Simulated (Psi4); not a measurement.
# CBrF3 (bromofluoroform) at PBE0/def2-SVP

Aim: the vertical singlet–triplet gap of CBrF3 (bromofluoroform) at PBE0/def2-SVP, from 2 runs. 

The calculation is run with Psi4 1.11.

3 further runs of the same task are left out: 3 that didn't finish.

**The experiment to reproduce.**

From NIST CCCBDB, for the gas: dipole moment 0.64 D.

The runs below are set against these values where they give the same quantity.

### 1 The structure to begin with

The species is CBrF3 (5 atoms), meant as a singlet with charge 0. As SMILES, `FC(F)(F)Br`. The coordinates come from a PBE0-D4/def2-TZVP relaxation.

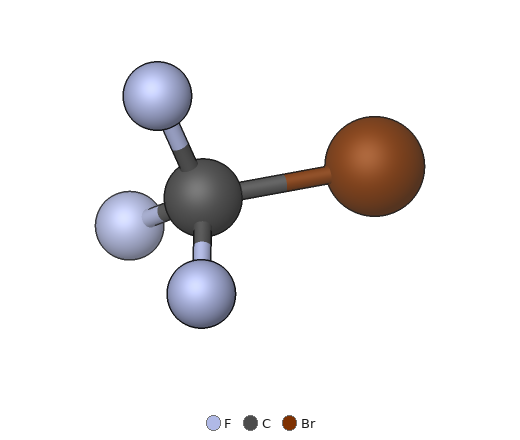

The structure, seen from a chosen angle (fluorine light blue, carbon dark grey, bromine brown).

### 2 A single-point energy at PBE0/def2-SVP

input.in reads:

```
memory 2200 mb

molecule m {
  0 1
  F      0.037000     0.053990     1.362470
  C      0.040800    -0.093400     0.049910
  F     -0.703820    -1.138350    -0.263400
  F      1.279480    -0.318030    -0.349770
  Br    -0.653460     1.495800    -0.799190
  symmetry c1
  no_reorient
  no_com
}

set basis def2-SVP
set puream true
set e_convergence 1e-09
set d_convergence 1e-08
set scf_type pk
set dft_radial_points 99
set dft_spherical_points 590

e_tot = energy("pbe0")
```

The run is started by

```bash
$ psi4 input.in input.out -n 1
```

input.out:

```text
[...]
  Running in c1 symmetry.
[...]
  Nuclear repulsion =  368.321308079113464
[...]
  Multiplicity = 1
[...]
  Nalpha       = 34
  Nbeta        = 34
[...]
    Number of basis functions: 88
[...]
   @RKS iter   1: -2910.24972509142117   -1.19670e+00   1.59268e-02 ADIIS/DIIS
[...]
   @RKS iter  10: -2910.59662654343038   -9.09495e-12   6.35463e-09 DIIS
[...]
    Orbital Energies [Eh]
    ---------------------
    Doubly Occupied:
       1A   -483.221943     2A    -62.656633     3A    -56.446624
       4A    -56.442780     5A    -56.442780     6A    -24.838144
       7A    -24.838067     8A    -24.838066     9A    -10.539449
      10A     -8.803346    11A     -6.618879    12A     -6.604802
      13A     -6.604802    14A     -2.704305    15A     -2.700246
      16A     -2.700246    17A     -2.688946    18A     -2.688946
      19A     -1.375888    20A     -1.277709    21A     -1.277708
      22A     -0.857635    23A     -0.729772    24A     -0.649342
      25A     -0.649342    26A     -0.608781    27A     -0.518039
      28A     -0.518038    29A     -0.482038    30A     -0.482038
      31A     -0.456101    32A     -0.415448    33A     -0.333267
      34A     -0.333267
[...]
  @RKS Final Energy: -2910.59662654343038
   => Energetics <=
    Nuclear Repulsion Energy =            368.3213080791134644
    One-Electron Energy =               -4783.5283949111708353
    Two-Electron Energy =                1600.9176051472254585
    DFT Exchange-Correlation Energy =     -96.3071448585988605
    Empirical Dispersion Energy =           0.0000000000000000
    VV10 Nonlocal Energy =                  0.0000000000000000
    Total Energy =                      -2910.5966265434303750
[...]
 Multipole Moments:
 ------------------------------------------------------------------------------------
     Multipole            Electronic (a.u.)      Nuclear  (a.u.)        Total (a.u.)
 ------------------------------------------------------------------------------------
 L = 1.  Multiply by 2.5417464519 to convert [e a0] to [Debye]
 Dipole X            :         32.2889537          -32.3376738           -0.0487201
 Dipole Y            :        -73.9111090           74.0226321            0.1115231
 Dipole Z            :         39.4895267          -39.5491143           -0.0595876
 Magnitude           :                                                    0.1355055
[...]
```

Wall time 7.8 s (1 thread of Intel Xeon 6975P-C (Granite Rapids), shared host); peak memory 0.86 GiB.

### 3 The triplet: energy and forces at UPBE0/def2-SVP

calc.py reads:

```python
import psi4

psi4.set_memory(2200000000)
psi4.set_num_threads(1)
psi4.set_output_file('output.dat', False)

m = psi4.geometry("""
0 3
F      0.06991987     0.10202631     2.57469515
C      0.07710083    -0.17650042     0.09431623
F     -1.33002704    -2.15116973    -0.49775386
F      2.41786678    -0.60098960    -0.66096951
Br    -1.23486043     2.82665234    -1.51025022
units bohr
symmetry c1
no_reorient
no_com
""")

options = {'basis': 'def2-SVP', 'reference': 'uks', 'puream': True, 'e_convergence': 1e-09, 'd_convergence': 1e-08, 'scf_type': 'pk', 'dft_radial_points': 99, 'dft_spherical_points': 590, 'maxiter': 100}
psi4.set_options(options)

energy_value, wavefunction = psi4.gradient('pbe0', return_wfn=True)
print('gradient / Eh bohr^-1')
print(energy_value.np.round(6))
print(f'energy = {wavefunction.energy():.10f} Eh')
```

The run is started by

```bash
$ python calc.py
```

output.dat (excerpt; [...] marks lines left out):

```text
[...]
  Running in c1 symmetry.
[...]
  Nuclear repulsion =  368.321308414736336
[...]
  Multiplicity = 3
[...]
  Nalpha       = 35
  Nbeta        = 33
[...]
    Number of basis functions: 88
[...]
   @UKS iter   1: -2910.10520465689387   -1.05218e+00   1.49858e-02 DIIS/ADIIS
[...]
   @UKS iter  13: -2910.37361500852467   -5.45697e-12   9.38053e-09 DIIS
[...]
   @S^2 Observed:                2.004188912E+00
[...]
  @UKS Final Energy: -2910.37361500852467
   => Energetics <=
    Nuclear Repulsion Energy =            368.3213084147363361
    One-Electron Energy =               -4783.1856844237508994
    Two-Electron Energy =                1600.8683257491393306
    DFT Exchange-Correlation Energy =     -96.3775647486496609
    Empirical Dispersion Energy =           0.0000000000000000
    VV10 Nonlocal Energy =                  0.0000000000000000
    Total Energy =                      -2910.3736150085246663
[...]
 Multipole Moments:
 ------------------------------------------------------------------------------------
     Multipole            Electronic (a.u.)      Nuclear  (a.u.)        Total (a.u.)
 ------------------------------------------------------------------------------------
 L = 1.  Multiply by 2.5417464519 to convert [e a0] to [Debye]
 Dipole X            :         32.1199681          -32.3376736           -0.2177055
 Dipole Y            :        -73.4957873           74.0226322            0.5268449
 Dipole Z            :         39.2685758          -39.5491143           -0.2805385
 Magnitude           :                                                    0.6353448
[...]
  -Total Gradient:
     Atom            X                  Y                   Z
    ------   -----------------  -----------------  -----------------
       1        0.000273638721     0.000829837965    -0.020125136165
       2       -0.045166065694     0.112227421489    -0.059567147932
       3        0.008227507519     0.018570369280     0.000947632399
       4       -0.018801329865     0.003223577883     0.006972445386
       5        0.055466539294    -0.134875874990     0.071754006552
[...]
```

Standard output:

```text
gradient / Eh bohr^-1
[[ 0.000274  0.00083  -0.020125]
 [-0.045166  0.112227 -0.059567]
 [ 0.008228  0.01857   0.000948]
 [-0.018801  0.003224  0.006972]
 [ 0.055467 -0.134876  0.071754]]
energy = -2910.3736150085 Eh
```

Run time: 18 s. Hardware: 1 thread of Intel Xeon 6975P-C (Granite Rapids), shared host; peak memory 0.86 GiB.

### 4 Summary of results

At PBE0/def2-SVP:

```
                                        quantity           value
                           singlet: total energy  -2910.59663 Eh
                          singlet: dipole moment          0.34 D
                            singlet: HOMO energy        -9.07 eV
                            singlet: LUMO energy        -0.55 eV
                          singlet: HOMO–LUMO gap         8.51 eV
                           triplet: total energy  -2910.37362 Eh
                          triplet: dipole moment          1.61 D
     triplet: HOMO energy (highest over α and β)        -3.13 eV
                                   triplet: ⟨S²⟩           2.004
               triplet: largest force on an atom      8.358 eV/Å
vertical energy of the triplet above the singlet        6.068 eV
```

At this shape the triplet lies 6.07 eV (140 kcal/mol) above the singlet. At PBE0/def2-SVP: Experiment gives 0.64 D for the dipole moment (NIST CCCBDB), so the computed value is 0.30 D (46 %) too low.
